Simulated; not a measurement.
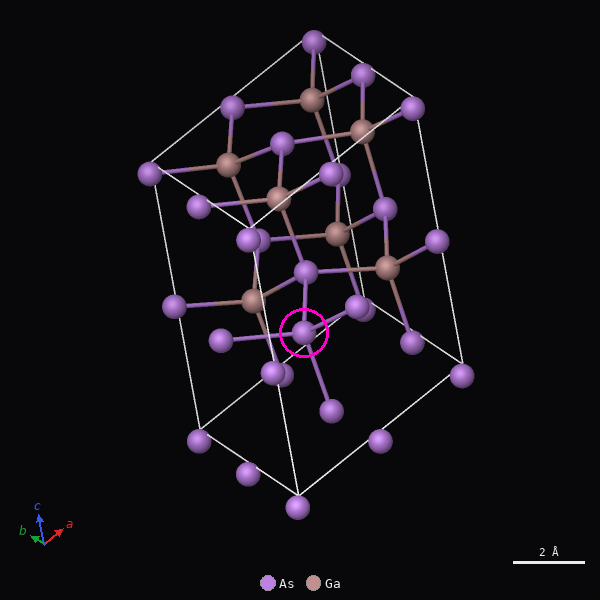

An orthographic ball-and-stick view of the structure, slightly off an axis. One supercell is framed, with atoms on its boundary repeated. The host is GaAs, in a cell of 16 sites, and the cell carries a charge of +1. A ring marks the defect's site.

Question: What defect is present?

Answer: Arsenic on a gallium site (an antisite). It is bonded to four As in a tetrahedral arrangement at about 2.5 Å.

Theory: DFT LDA, scalar-relativistic, plane waves, PAW. Numerical settings: a 420 eV plane-wave basis, a 3×3×3 k-point mesh, Gaussian smearing of 0.02 eV, collinear spins.

Question: Is there a net moment in the defective cell?

Answer: No net moment in this solution; with an odd number of electrons that comes from partly filled bands.

The atoms were relaxed in the host's cell with DFT LDA, scalar-relativistic, plane waves, PAW.

The LDA relaxation behind this (16 atoms in its input) needed 4.1 min of wall time on 4 threads of Arm Neoverse V2, with a peak memory of 1.8 GiB. The machine was shared with other jobs. The program was a development build.
